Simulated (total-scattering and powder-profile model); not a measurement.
# The size of a InSe particle from small-angle scattering

A sphere 2.4 nm across, with 248 atoms, was cut from crystalline InSe, and its scattering of X-rays was summed over all pairs of atoms. It lies in vacuum.

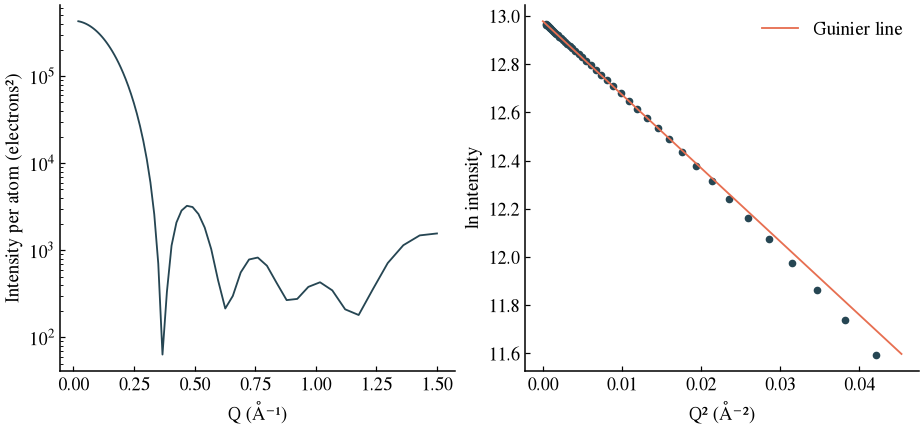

At small Q the intensity follows exp(−Q²R_g²/3). The slope of ln I against Q² is −30.4 Å², so R_g = √(3 × 30.4) = 9.5 Å; the atoms' positions give 9.4 Å. For a smooth sphere R_g = √(3/5) R, 9.3 Å for the radius of 12 Å. The first minimum, at 0.37 Å⁻¹, tells the size too: a sphere has it where QR = 4.49, so R = 12.2 Å.

Values given without a source come from calculations.

Measured cost of a run of the study that this comes from (pymatgen, X-ray powder pattern, InSe): 1.2 s on 1 thread of Arm Neoverse V2, shared host.
